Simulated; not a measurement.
Band-structure calculation, with input and output: PbSe

System: PbSe (Cmcm, 4 atoms in the cell).
Method: DFT HSE06, scalar-relativistic, plane waves, PAW, no spin polarisation (unnamed code).

The structure derives from a Materials Project entry. Figures and captions count atoms from 1; the log counts them from 0 in places.

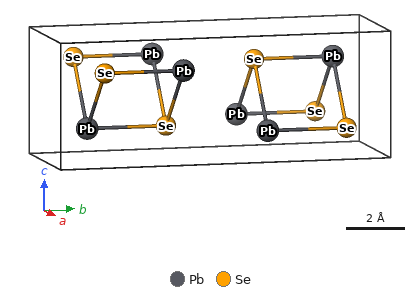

The structure as given in the input (ball-and-stick view of the cell 2 times as large as that of the calculation, set on its symmetry axes, seen slightly off an axis). Near neighbours in the crystal (not all of them lie inside the picture): Pb has 5 Se at 2.84 to 3.08 Å; Se has 5 Pb at 2.84 to 3.08 Å.

### Results in brief

- outcome: converged
- space group (tolerance 0.01 Å): Cmcm (63)
- electrons treated: 60
- free energy: −34763.2979 eV
- Fermi energy: 9.231 eV
- gap on the k-point mesh: 1.49 eV
- gap on the band path: 1.21 eV
- pressure: 0.79 GPa
- largest force (length of the vector): 0.175 eV/Å
- hardware: 2 threads of Intel Xeon (Granite Rapids), 64 GiB of memory available, shared host
- wall time: 17 min (CPU time 33 min)
- peak memory: 3.8 GiB

### Remarks

The program warns: the exchange loop's threshold is looser than advised for the stress; the SCF threshold is looser than advised for the printed stress. Spin–orbit coupling is left out, which matters for Pb.

### The input
```yaml
crystal:
  lattice:
    - [2.1252500936, -5.9385679538, 0.0]
    - [2.1252500936, 5.9385679538, 0.0]
    - [0.0, 0.0, 4.4476539702]
  atoms:
    - { symbol: Pb, position: [0.627785764, 0.372214236, 0.75] }
    - { symbol: Pb, position: [0.372214236, 0.627785764, 0.25] }
    - { symbol: Se, position: [0.8665215728, 0.1334784272, 0.75] }
    - { symbol: Se, position: [0.1334784272, 0.8665215728, 0.25] }
basis:
  ecutwfc: 420
kpoints:
  mp_grid: { grid: [6, 6, 6] }
  band_path:
    path:
      - [[0.0, 0.0, 0.0], [-0.5, 0.5, 0.0], [-0.28201818, 0.71798182, 0.0]]
      - [[0.28201818, 0.28201818, 0.0], [0.0, 0.0, 0.0], [0.0, 0.0, 0.5], [0.28201818, 0.28201818, 0.5]]
      - [[-0.28201818, 0.71798182, 0.5], [-0.5, 0.5, 0.5], [-0.5, 0.5, 0.0]]
      - [[0.0, 0.0, 0.0], [0.0, 0.5, 0.0], [0.0, 0.5, 0.5], [0.0, 0.0, 0.5], [-0.5, 0.5, 0.5]]
    npoints: 4
hamiltonian:
  xc: hse06
scf:
  occupations: { method: gaussian, width: 0.02 }
output:
  forces: true
  stress: true
  eigenvalues: true
  populations: true
  dos: { projected: true, de: 0.02 }
  bader: false
  write_density: true
  write_potential: true
  elf: true
  volumetric_format: npy
```

Run as:
```bash
dft run input.yaml --threads 2 --pin off --max-ram 5120MiB --backend cpu --events-out ev --progress --plain --runs-dir out
```

### Log
```
Warning: output.stress: scf.convergence.dr2_threshold = 1e-7 eV (the SCF's general default) is looser than the 4e-10 eV advised for a printed stress (1e-10 eV for each atom of the cell: 4). What an SCF threshold leaves in a stress goes as its square root, and in the free energy as the threshold itself, and one threshold admits the most on a small cell: of the crystals measured, under no hybrid functional and no lock of the moments, on runs that ended without the residual-converged pass, on stresses that held no estimate of that error, the worst erred by over 100 MPa in a component at 1e-7 eV an atom and by under 5 at 1e-10. Set scf.convergence.dr2_threshold to 4e-10 eV or tighter. The threshold is an SCF's pass mark: one that does not reach it within its budget of iterations ends unconverged, or closes short of it on a stop that the run arms, and scf.convergence.dr2_threshold's page says what that costs each kind of run
Warning: output.stress: scf.exx.energy_threshold = 1e-6 eV is looser than the 4e-8 eV advised for a stress under a hybrid functional (1e-8 eV for each atom of the cell: 4). Every SCF of the exchange loop can meet its threshold on dr2 while the loop round them stops early: no threshold on dr2 bounds what that leaves in the stress. Set scf.exx.energy_threshold to 4e-8 eV or tighter. The threshold is the loop's pass mark: a loop that does not reach it within its budget of cycles ends unconverged, and scf.exx.energy_threshold's page has the law
Engine: dft, x86_64-unknown-linux-gnu
Pseudopotentials: kind: paw
Pseudopotential: Pb, paw, valence charge 14, recommended cutoff 420 eV (normal), Pb.paw
Pseudopotential: Se, paw, valence charge 16, recommended cutoff 420 eV (normal), Se.paw
Functional definition: HSE06
  parameter a = 0.25
  parameter omega = 0.11/bohr
  exchange = pbe_x - a*pbe_x_sr(omega) + a*exact_x_sr(omega)
  correlation = pbe_c
Crystal: 4 atoms, lattice volume = 112.267 Å³
Basis set: ecut = 420 eV, 2207 PW (Γ), exchange–correlation on 90×90×60 points (8 copies of the dense FFT grid, shifted against one another)
Bands: 36, of which v1, the nominal top of the filled ones, is band 30 counted from 1 (29 counted from 0)
Symmetry: 8 space group operations
Space group: Cmcm (ITA 63), of the structure as read, at distance tolerance 4.8e-5 Å
k-points: 52 of 216
Non-local potential: Pb, projectors of the file, l = 0: 2, l = 1: 2, l = 2: 2, l = 3: 2
Non-local potential: Se, projectors of the file, l = 0: 2, l = 1: 2, l = 2: 3, l = 3: 1
PAW form: soft (Blöchl's): semilocal exchange-correlation on the pseudo side does not see the compensation charge
PAW frozen core: Pb, regenerated for the run's functional, and the local potential with it (the file was generated under x = pbe(κ = 0.804, μ = 0.2195149727645171), c = pbe(β = 0.06672455060314922))
PAW frozen core: Se, regenerated for the run's functional, and the local potential with it (the file was generated under x = pbe(κ = 0.804, μ = 0.2195149727645171), c = pbe(β = 0.06672455060314922))
PAW one-centre angular grid: Pb, 590 points (default); XC on 64 Gauss nodes
PAW one-centre angular grid: Se, 590 points (default); XC on 64 Gauss nodes
Initial density: superposition of atomic densities (neutral atoms: chi_scale 0, normalization atom), corrected by the library's trained network
Initial wavefunctions: pseudopotential atomic-orbital guess
Functional: x = pbe(κ = 0.804, μ = 0.2195149727645171), c = pbe(β = 0.06672455060314922), warm-up for x = pbe(κ = 0.804, μ = 0.2195149727645171) + 0.25 (exact − pbe) at short range (hse, ω = 0.20786987370883472 Å⁻¹), c = pbe(β = 0.06672455060314922); HSE06 as pw.x's `hse` composes it (authors' and Libxc's form: `xc: wpbeh`)
SCF iter   1: F=—  HF=-34753.004247 eV  |F-HF|=—  |Δ(HF+E_count)|=         —  Δρ=1.02e-3  dr2=9.45e-4  ethr=1.77e-3  ⟨swp⟩=6.8  Hψ=7277  notcnv=0
preconditioner: auto → none  [insulator: Δε(μ)=0.991 eV  Ē_g=14.506 eV  σ=0.020 eV  W_gap=1.00  n_scr=26 (ndim 8)  ℏωp=22.2 eV  f_vac=0.004  D(μ)=0.00/eV (n_scr^D=0)]
SCF iter   2: F=—  HF=-34753.005060 eV  |F-HF|=—  |Δ(HF+E_count)|=   8.13e-4  Δρ=4.50e-4  dr2=1.64e-4  ethr=1.58e-6  ⟨swp⟩=4.1  Hψ=6048  notcnv=0
iter 3 solved again at ethr=2.56e-8 eV; its pass at ethr=2.74e-7 eV (dr2=1.54e-5 eV) is discarded
SCF iter   3: F=-34753.005201 eV  HF=-34753.005192 eV  |F-HF|=9.67e-6  |Δ(HF+E_count)|=   1.32e-4  Δρ=1.26e-4  dr2=1.65e-5  ethr=2.56e-8  ⟨swp⟩=3.8  Hψ=7793  notcnv=0
SCF 1 stopped early in 3 iterations: F = -34753.005201 eV  dr2 = 1.65e-5
  greatest PAW one-centre occupation: 1.000 electrons in one spin orbital (limit 2), on the Se atom at site 3 (counted from 0), in its partial waves of l = 2
Initial density: handed on by an earlier stage of this run
Initial wavefunctions: those handed on with the density
Functional: x = pbe(κ = 0.804, μ = 0.2195149727645171) + 0.25 (exact − pbe) at short range (hse, ω = 0.20786987370883472 Å⁻¹), c = pbe(β = 0.06672455060314922); HSE06 as pw.x's `hse` composes it (authors' and Libxc's form: `xc: wpbeh`)
Exchange kernel: α = 0.2500, screened, ω = 0.2079 Å⁻¹, Wigner–Seitz truncation, v(0) = 1046.9029 eV·Å³, q-mesh 6×6×6, nearest image of the exchange supercell L = 25.50 Å, pair-density grid 27×27×20, without the augmentation charges, whose exchange is taken in its separable form by FFT convolution over the k-point mesh (sized by the pseudopotential files, 27×45×30 at the most), smooth part of the exact exchange by density-matrix convolution
Frozen-core exchange: fock
SCF iter   1: F=—  HF=-34763.303644 eV  |F-HF|=—  |Δ(HF+E_count)|=         —  Δρ=5.71e-3  dr2=3.57e-2  ethr=2.75e-7  ⟨swp⟩=9.7  Hψ=9932  notcnv=0
preconditioner: auto → none  [insulator: Δε(μ)=1.497 eV  Ē_g=16.307 eV  σ=0.020 eV  W_gap=1.00  n_scr=26 (ndim 8)  ℏωp=22.2 eV  f_vac=0.003  D(μ)=0.00/eV (n_scr^D=0)]
SCF iter   2: F=—  HF=-34763.285523 eV  |F-HF|=—  |Δ(HF+E_count)|=   1.81e-2  Δρ=2.53e-3  dr2=7.80e-3  ethr=2.75e-7  ⟨swp⟩=5.1  Hψ=7510  notcnv=0
SCF iter   3: F=—  HF=-34763.284454 eV  |F-HF|=—  |Δ(HF+E_count)|=   1.07e-3  Δρ=7.85e-4  dr2=2.10e-3  ethr=2.75e-7  ⟨swp⟩=4.2  Hψ=6119  notcnv=0
SCF iter   4: F=—  HF=-34763.297845 eV  |F-HF|=—  |Δ(HF+E_count)|=   1.34e-2  Δρ=8.35e-4  dr2=6.51e-4  ethr=2.75e-7  ⟨swp⟩=4.5  Hψ=7297  notcnv=0
SCF iter   5: F=—  HF=-34763.297637 eV  |F-HF|=—  |Δ(HF+E_count)|=   2.08e-4  Δρ=1.14e-4  dr2=3.24e-5  ethr=2.75e-7  ⟨swp⟩=3.3  Hψ=5011  notcnv=0
SCF iter   6: F=—  HF=-34763.297816 eV  |F-HF|=—  |Δ(HF+E_count)|=   1.80e-4  Δρ=9.80e-5  dr2=1.08e-5  ethr=1.77e-8  ⟨swp⟩=4.3  Hψ=5896  notcnv=0
SCF iter   7: F=-34763.297813 eV  HF=-34763.297814 eV  |F-HF|=7.53e-7  |Δ(HF+E_count)|=   2.43e-6  Δρ=2.20e-5  dr2=1.60e-6  ethr=1.69e-8  ⟨swp⟩=3.8  Hψ=4351  notcnv=0
SCF 2 stopped early in 7 iterations: F = -34763.297813 eV  dr2 = 1.60e-6
  Residual-converged pass: ⟨swp⟩=4.0  Hψ=5667  notcnv=0  max |occ|·‖R‖ = 6.6e-6 eV (tolerance 6.7e-6 eV)  dr2=1.77e-6  dr2_onsite=8.21e-8  max |Δocc| = 0.0e0
hybrid outer 1: dexx = +1.495e-2 eV, tail = 9.91e-5 eV
Exchange kernel: α = 0.2500, screened, ω = 0.2079 Å⁻¹, Wigner–Seitz truncation, v(0) = 1046.9029 eV·Å³, q-mesh 6×6×6, nearest image of the exchange supercell L = 25.50 Å, pair-density grid 27×27×20, without the augmentation charges, whose exchange is taken in its separable form by FFT convolution over the k-point mesh (sized by the pseudopotential files, 27×45×30 at the most), smooth part of the exact exchange by density-matrix convolution
Frozen-core exchange: fock
SCF iter   1: F=—  HF=-34763.297913 eV  |F-HF|=—  |Δ(HF+E_count)|=         —  Δρ=4.04e-5  dr2=1.05e-6  ethr=8.26e-7  ⟨swp⟩=4.3  Hψ=4022  notcnv=0
preconditioner: auto → none  [insulator: Δε(μ)=1.494 eV  Ē_g=16.295 eV  σ=0.020 eV  W_gap=1.00  n_scr=26 (ndim 8)  ℏωp=22.2 eV  f_vac=0.003  D(μ)=0.00/eV (n_scr^D=0)]
SCF iter   2: F=—  HF=-34763.297915 eV  |F-HF|=—  |Δ(HF+E_count)|=   1.98e-6  Δρ=2.62e-5  dr2=4.38e-7  ethr=1.56e-9  ⟨swp⟩=4.1  Hψ=6457  notcnv=0
SCF iter   3: F=—  HF=-34763.297915 eV  |F-HF|=—  |Δ(HF+E_count)|=   4.48e-8  Δρ=1.06e-5  dr2=1.39e-7  ethr=5.39e-10  ⟨swp⟩=3.0  Hψ=3677  notcnv=0
SCF iter   4: F=—  HF=-34763.297916 eV  |F-HF|=—  |Δ(HF+E_count)|=   6.17e-7  Δρ=6.55e-6  dr2=6.89e-8  ethr=6.46e-11  ⟨swp⟩=4.6  Hψ=6599  notcnv=0  defer=2
SCF iter   5: F=—  HF=-34763.297916 eV  |F-HF|=—  |Δ(HF+E_count)|=   1.93e-8  Δρ=5.19e-7  dr2=1.70e-9  ethr=6.46e-11  ⟨swp⟩=4.0  Hψ=4475  notcnv=0
SCF iter   6: F=-34763.297916 eV  HF=-34763.297916 eV  |F-HF|=4.07e-10  |Δ(HF+E_count)|=   6.18e-9  Δρ=5.38e-7  dr2=4.52e-10  ethr=1.37e-12  ⟨swp⟩=4.6  Hψ=6081  notcnv=0  defer=2
SCF 3 converged in 6 iterations: F = -34763.297916 eV  dr2 = 4.52e-10
  Residual-converged pass: ⟨swp⟩=2.5  Hψ=3376  notcnv=0  max |occ|·‖R‖ = 6.2e-7 eV (tolerance 6.3e-7 eV)  dr2=4.52e-10  dr2_onsite=3.04e-10  max |Δocc| = 0.0e0
```

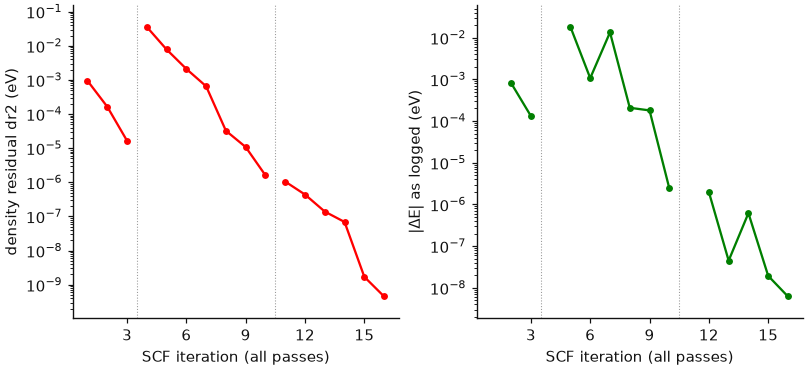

Convergence of the self-consistent field: density residual dr2 and size of the energy change against the SCF iteration. The run starts with a semilocal functional; after that each stretch between dotted lines is one SCF of the hybrid functional between two exact rebuilds of the exchange operator by the outer loop. Early passes are stopped at a loose threshold. The passes take 3, 7 and 6 iterations.

```
hybrid outer 2: dexx = +7.325e-7 eV, tail = 2.50e-8 eV, Δε = 2.66e-3 eV (about 7.76e-5 eV left of the loop's levels), ΔF = 5.28e-3 eV/Å (tail 7.14e-4)
NSCF: frozen V_eff on 48 k-points
hybrid SCF converged: 2 outer / 13 inner (+3 warm-up), last move |dexx| = 7.32e-7 eV, tail = 2.50e-8 eV
Stability not checked: this state was not tested for a lower state beside it, because the functional holds exact exchange (a hybrid, or Hartree-Fock), whose exchange loop this test does not read (fock_operator; see scf.lower_state_search)
Free energy (F): -34763.297916 eV
Frozen-core exchange: fock
Harris-Foulkes:  -34763.297916 eV  (|F-HF|=4.07e-10)
Internal energy: -34763.297916 eV  (E = F + TS)
E sigma→0 (E₀):  -34763.297916 eV
Fermi energy:    9.230664 eV
--- Per-component energies (eV) ---
  E_band       = -978.188303
  E_kinetic    = 809.861806
  E_local      = -6958.455993  (includes V_loc(G=0)·N_el)
  E_nonlocal   = -492.845555
  E_hartree    = 3249.453056
  E_xc         = -519.532192
  E_vxc        = -369.676630  (∫ρ·V_xc dr)
  E_exx        = -199.145655  (= α·E_x^exact, valence–valence)
  E_paw        = -24571.870164  (= ΣΔE_a)
  E_vpaw       = -67.687401  (= ΣTr[D̂ρ^β])
  E_aug_tail   = -0.001051  (compensation charges beyond the density's cutoff)
  E_ewald      = -6079.282032
  E_core_change = -1.480136  (= ΣΔE_core)
  E_smearing   = -0.000000  (= −TS)
  E_closure    = -0.000000  (closes the sum)
  Σ components = -34763.297916   (vs F -34763.297916, Δ=0.00e0)
--- Forces (eV/Å), atoms counted from 1 ---
  atom   1  Pb    -0.00000000    -0.15466365     0.00000000
  atom   2  Pb     0.00000000     0.15466365    -0.00000000
  atom   3  Se     0.00000000     0.17502846     0.00000000
  atom   4  Se    -0.00000000    -0.17502846    -0.00000000
  max |Σ_I F_I| component: 1.39e-17 eV/Å
--- Stress (GPa, compression-positive) ---
        0.949048      -0.000000       0.000000
       -0.000000       0.495235      -0.000000
        0.000000      -0.000000       0.929715
  P = ⅓ Tr σ = 0.7913 GPa (7.913 kbar)
--- Band table (eV; the first three rows and the last of 52) ---
  k-point 0: bands = ["-42.1010", "-42.1010", "-42.0977", "-42.0974", "-42.0953", "-42.0953", "-42.0938", "-42.0938", "-42.0913", "-42.0912", "-9.8421", "-9.7444", "-9.7419", "-9.7225", "-9.7105", "-9.7080", "-9.6934", "-9.6776", "-9.6743", "-9.6231", "-6.0818", "-4.2891", "1.1376", "1.8449", "3.5436", "4.9983", "6.0297", "6.4609", "6.8387", "7.7641", "13.4259", "13.5164", "14.0322", "14.5599", "14.6991", "14.8727"]
  k-point 1: bands = ["-42.1010", "-42.1010", "-42.0977", "-42.0974", "-42.0953", "-42.0953", "-42.0938", "-42.0938", "-42.0912", "-42.0912", "-9.8269", "-9.7458", "-9.7399", "-9.7203", "-9.7189", "-9.7145", "-9.6905", "-9.6720", "-9.6700", "-9.6321", "-5.9277", "-4.3096", "0.6259", "1.4260", "3.7511", "5.5984", "6.2520", "6.6646", "7.2145", "7.5479", "12.9393", "13.1787", "13.2822", "13.7555", "13.8671", "14.2317"]
  k-point 2: bands = ["-42.1010", "-42.1010", "-42.0976", "-42.0975", "-42.0953", "-42.0953", "-42.0938", "-42.0938", "-42.0912", "-42.0912", "-9.7946", "-9.7524", "-9.7364", "-9.7360", "-9.7262", "-9.6982", "-9.6887", "-9.6656", "-9.6648", "-9.6546", "-5.4985", "-4.4760", "-0.0324", "0.5930", "4.3454", "6.0152", "6.8210", "7.1351", "7.6249", "8.0348", "11.4227", "11.4281", "11.8210", "12.2107", "14.1857", "14.2836"]
  k-point 51: bands = ["-42.1010", "-42.1010", "-42.0975", "-42.0975", "-42.0953", "-42.0953", "-42.0938", "-42.0938", "-42.0912", "-42.0912", "-9.7726", "-9.7726", "-9.7322", "-9.7322", "-9.6969", "-9.6969", "-9.6739", "-9.6739", "-9.6719", "-9.6719", "-4.8440", "-4.8440", "-0.6283", "-0.6283", "7.1470", "7.1470", "7.3811", "7.3811", "8.0709", "8.0709", "10.2039", "10.2039", "11.9467", "11.9467", "12.2862", "12.2862"]
--- Löwdin populations: 4 sites ---
  site symbol       q [e]
     0     Pb     13.4971
     1     Pb     13.4971
     2     Se     16.4350
     3     Se     16.4350
  spilling = 0.002263 (of n_electrons = 60.000000)
```

### File populations.tsv
```
# site	symbol	l	j	q
# orbitals = lowdin
# n_electrons = 60.000000
# spilling = 0.002263
0	Pb	0_6S	-	1.909825
0	Pb	1_6P	-	1.591093
0	Pb	2_5D	-	9.996151
1	Pb	0_6S	-	1.909825
1	Pb	1_6P	-	1.591093
1	Pb	2_5D	-	9.996151
2	Se	0_4S	-	1.814017
2	Se	1_4P	-	4.621218
2	Se	2_3D	-	9.999794
3	Se	0_4S	-	1.814017
3	Se	1_4P	-	4.621218
3	Se	2_3D	-	9.999794
```

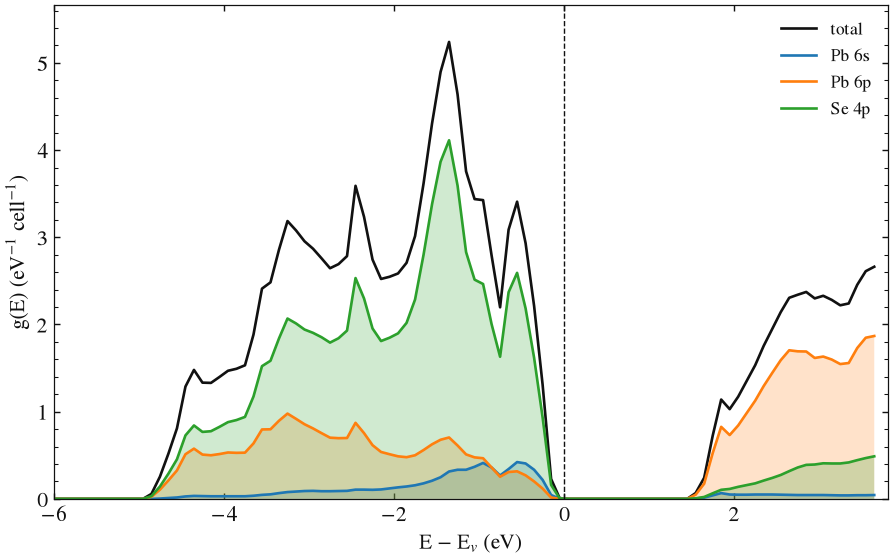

Density of states (projected on Löwdin-orthogonalised atomic shells), with energies from the valence-band top. There is a gap of 1.49 eV on the k-point mesh.

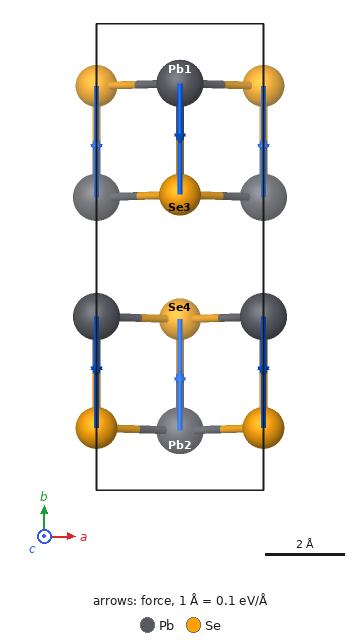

Forces on the atoms as blue arrows (ball-and-stick view of the cell 2 times as large as that of the calculation, set on its symmetry axes, along the c axis; atoms are numbered from 1 in the order of the input). The largest act on Se3, Se4 (0.18 eV/Å); Pb1, Pb2 (0.15 eV/Å). The geometry is not a stationary point of this energy.

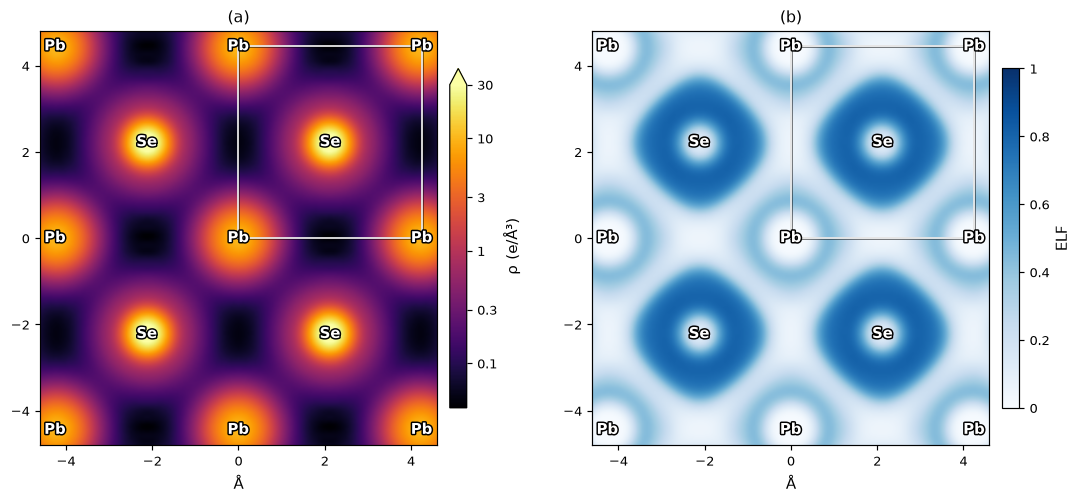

(a) valence charge density (pseudo); (b) electron localisation function on the (010) plane of the conventional cell. The section cuts through Pb and Se sites. Pb–Se (3.08 Å): ρ is about 0.21 e/Å³ halfway; the ELF peaks at about 0.80 in the valence shell of Se, 0.9 Å from its nucleus, and drops to about 0.20 between the two atoms. Away from the nuclei the density in this plane falls to 0.04 e/Å³ at its lowest. In a PAW calculation such maps are meaningful between the atoms, not at the nuclei.
